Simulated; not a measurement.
**MnO2: checking a spin model with pencil and paper**

Given the computed couplings of MnO2, work out by hand what they imply, and check the program's own numbers.

Main program and level: unnamed code; PBEsol with U = 4 eV on Mn d; plane-wave spin-polarised DFT, collinear, PAW, exchange couplings from one run's states; PAW set soft_1.

In doubt: couplings from runs with rigid moments are approximate, which bears on exchange couplings and what follows from them.

### Step 1. The starting structure

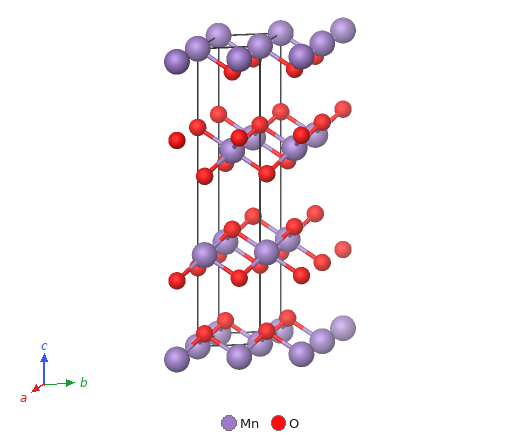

The cell as given, slightly off an axis (manganese light purple, oxygen red). 2×2×1 cells are drawn. This picture shows the conventional cell, with its axes. Bonds to atoms that aren't drawn are left out. Some periodic images of atoms are drawn too.

### Step 2. Given

The input, input.yaml:

```yaml
crystal:
  lattice:
    - [1.4284348394, 0.824707239, 4.5839315268]
    - [-1.4284348394, 0.824707239, 4.5839315268]
    - [0.0, -1.6494144781, 4.5839315268]
  atoms:
    - { symbol: Mn, position: [0.0, 0.0, 0.0], spin: 2.8 }
    - { symbol: O, position: [0.26436449, 0.26436449, 0.26436449] }
    - { symbol: O, position: [0.73563551, 0.73563551, 0.73563551] }
magnetization:
  spin_polarized: true
kpoints:
  mp_grid: { grid: [12, 12, 12] }
  band_path:
    path:
      - [0.0, 0.0, 0.0]
      - [0.5, 0.5, 0.5]
      - [0.8117542938, 0.1882457062, 0.5]
      - [0.5, -0.1882457062, 0.1882457062]
      - [0.5, 0.0, 0.0]
      - [0.0, 0.0, 0.0]
      - [0.3441228531, -0.3441228531, 0.0]
    npoints: 11
hamiltonian:
  xc: pbesol
  hubbard:
    sites: [{ species: Mn, l: d, u_eff: 4.0, starting_ns: occupation_matrices }]
    projectors: ortho-atomic
  pseudopotentials: { kind: paw, paw: { folder: soft_1 }, xc_functional: pbe }
scf:
  occupations: { method: fermi_dirac, width: 0.05 }
  lower_state_search: "off"
output:
  write_bands: true
  eigenstates:
    nscf_kmesh: { grid: [12, 12, 12] }
    top_band: c28
    exchange_couplings: { magnetic: [{ species: Mn }] }
checkpoint:
  read: ground.run
```

Launch:

```sh
$ dft run input.yaml --threads 4 --pin off --max-ram 8192MiB --backend cpu --events-out ev --progress --plain --runs-dir out
```

Numbers of over 12 decimals in the logs are rounded to 6 here.

The program printed:

```text
[...]
k-point 0 ↑: bands = [... 10 lower, 3.5169, 6.5086, 6.6308, 6.6308, 6.9344, 10.5280, 10.5280, 14.9079, ... 1 higher]
  k-point 1 ↑: bands = [... 10 lower, 3.4430, 6.1863, 6.6629, 6.7045, 7.0376, 10.2836, 10.4716, 15.2439, ... 1 higher]
  k-point 2 ↑: bands = [... 10 lower, 3.2090, 5.7193, 6.6492, 6.6730, 7.1997, 9.7232, 10.3494, 16.1235, ... 1 higher]
  k-point 188 ↓: bands = [... 10 lower, 6.4121, 6.4121, 10.0875, 10.0875, 11.4995, 12.5677, 12.5677, 17.3428, ... 1 higher]
Occupation matrices written to <dir>
[key lines of the parts left out:]
SCF converged after 13 iterations
Magnetization: 3.0000 μB (15.0000 up, 12.0000 down)
Free energy (F): -4987.727646 eV
Fermi energy:    8.199082 eV
```

Run time: 3.6 min. Hardware: 4 threads of Intel Xeon Platinum 8259CL at 2.50GHz (Skylake/Cascade Lake), shared host; peak memory 1.4 GiB.

This run about the ferromagnetic state, at constrained moments, gave the couplings below. The convention is E = −Σ J_ij e_i·e_j over ordered pairs of unit vectors, so every pair counts twice and J > 0 favours parallel moments. The Mn atoms that carry the moments see the same couplings, so one of them stands for all; s is +1 for neighbours whose moment is parallel in this state and −1 for opposed ones.

| distance (Å) | neighbours z | s | J (meV) |
| --- | --- | --- | --- |
| 2.86 | 6 | +1 | 7.19 |
| 4.87 | 6 | +1 | 0.0105 |
| 4.95 | 6 | +1 | 0.116 |
| 5.65 | 6 | +1 | -0.0569 |
| 5.71 | 6 | +1 | -0.658 |

Shells beyond 5.71 Å are left out: from this cut on the running sum stays, over the next shells, within 2.5 % of the sum out to 11.7 Å, so closeness to the program's value is partly built in; the exercise shows the formula.

### Step 3. The molecular field

Replace the neighbours of one spin by their thermal mean, ⟨e_j⟩ = s_j m ẑ. Since each pair enters the energy twice, the spin feels E = −h e_z with h = 2 J₀ m and J₀ = Σ z s J. A classical unit vector in this field has m = L(h/k_BT), and the Langevin function starts as L(x) ≈ x/3. A solution with m ≠ 0 first appears where 2 J₀/(3 k_BT) = 1.

| distance (Å) | z × s × J | term (meV) | running J₀ (meV) | 2 J₀/3k_B (K) |
| --- | --- | --- | --- | --- |
| 2.86 | 6 × (+1) × (7.19) | 43.1 | 43.1 | 334 |
| 4.87 | 6 × (+1) × (0.0105) | 0.063 | 43.2 | 334 |
| 4.95 | 6 × (+1) × (0.116) | 0.696 | 43.9 | 340 |
| 5.65 | 6 × (+1) × (-0.0569) | -0.341 | 43.6 | 337 |
| 5.71 | 6 × (+1) × (-0.658) | -3.95 | 39.6 | 306 |

With k_B = 0.08617 meV/K: T = 2 × 39.61 / (3 × 0.08617) = 306 K. The program, summing all shells, gives 310 K.

### Step 4. Spin waves

A small precession e_i ∝ exp(iq·R_i) about the ferromagnet obeys ħω(q) = (2g/μ)[J(0) − J(q)], without damping, with g = 2, μ = 2.998 the moment in Bohr magnetons that a rotation carries, and J(q) = Σ J cos(q·R). At the point S0, q = (0.344, -0.344, 0.000) in fractions of the reciprocal vectors:

| distance (Å) | z | Σ cos(q·R) | (z − Σ cos) × J (meV) |
| --- | --- | --- | --- |
| 2.86 | 6 | -2.99 | 64.6 |
| 4.87 | 6 | -0.23 | 0.0654 |
| 4.95 | 6 | 5.92 | 0.00952 |
| 5.65 | 6 | 0.49 | -0.314 |
| 5.71 | 6 | -2.94 | -5.88 |

The sum is 58.5 meV, so ħω = 4 × 58.49 / 2.998 = 78.0 meV. The program's branch has 78.9 meV there.

### Step 5. A check against total energies

The energy of a collinear order is −Σ z s J a spin, with the signs s of that order. Summed by program over every pair out to 11.7 Å, against the free energies of self-consistent runs at a smearing of 0.05 eV (meV a magnetic atom, above «ferro +»; q in fractions of the reciprocal vectors of the smallest cell):

| typed order | from the couplings | self-consistent | largest moment (μB) |
| --- | --- | --- | --- |
| antiferro q=(1/2,1/2,1/2) +− | 0.197 | 0.176 | 2.76 |
| antiferro q=(0,0,1/2) +− | 58.2 | 57.7 | 2.67 |
| antiferro q=(0,1/2,1/2) +− | 59.1 | 58.6 | 2.67 |

### Step 6. Summary of results

```json
{
  "J₀ from the table": "39.6 meV",
  "mean-field temperature by hand": "306 K",
  "mean-field temperature of the program": "310 K",
  "magnon at S0, by hand and by the program": "78.0 and 78.9 meV"
}
```

The table gives J₀ = 39.6 meV and a mean-field temperature of 306 K, 1.1 % from the program's value. Summed by distance, the neighbours at 2.86 Å support the order most, with 43.1 meV. The negative terms, 2 of 5, work against the order and lower J₀ by 4.29 meV together. The couplings miss the energies of the other orders by up to 12 %; leaving out the last 1 Å of pairs moves the sums by under 0.01 meV. Mean field leaves out fluctuations and overshoots; the program gave no Tyablikov temperature for this state.

To bear in mind: In sibling runs with other settings (the kind of rotation, the Hubbard U and strain; 1 of 12 at rigid moments) the mean-field temperature, where this order stays the lowest by its couplings, runs from 226 to 492 K; it is not, or not firmly, in 4 (U = 2 eV on Mn d, isotropic strain -2 %, isotropic strain -4 % and U = 0). This exercise is set only for crystals whose listed pairs give the program's mean-field value within 4 %, so that agreement is no test of the method. Temperatures are for classical spins of fixed length. The cell is a computed entry of a database, at its computed volume; whether it is the phase that this substance takes at low temperature was not checked, so the results belong to this structure alone. Left out of this account: 1 Monte Carlo run that failed a check (kept pairs that miss the full mean field or do not join the spins in all directions, a cold end out of equilibrium, or a doubtful anisotropy). The program's own search for lower states was off in the run that this rests on.

[Logs and program files are shortened in this print: banners, set-up blocks, solver, clock and traceback lines can be left out without a mark of their own.]

[Logs are printed without paths, hosts, clocks, repeated set-up lines and the standing remarks that a program may print on its own settings, such as how far it seeks lower states.]

[Hosts, paths, dates, database ids (printed as entryN), source tags and the programs' standing remarks are cut or masked in the printed files.]

[Where a cell is said to come from a database of computed structures, the database is the Materials Project.]
